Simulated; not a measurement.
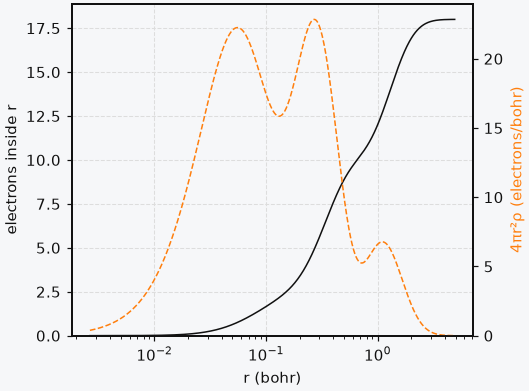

The potassium ion K⁺; electrons: [Ar]. The calculation used the in-house radial solver at this level: Dirac Kohn-Sham, Wu-Cohen GGA, spin-unpolarised, spherical densities, finite nucleus.

```
Z 19
configuration [Ar]
relativity Dirac
functional wc,pbe
spin unpolarised
j_filling energy
nucleus finite rms 3.4349 fm
c 137.035999084
```

The run was one of a batch (task.json lists them), launched with:
```bash
python run_ks.py task.json out
```

The plot shows the number of electrons inside radius r (solid) and the radial density 4πr²ρ (dashed).

Question: What does the plot show?

Answer: The count levels off at 18 electrons. Half of them lie within 0.513 bohr, 90 % within 1.75 bohr and 99 % within 2.82 bohr. The radial density has minima at 0.131 and 0.721 bohr, where the count stands at 2.2 and 10.3; these part the shells that the density resolves.

Run time: the run behind this took 0.06 s of wall time on one thread (processor not recorded).
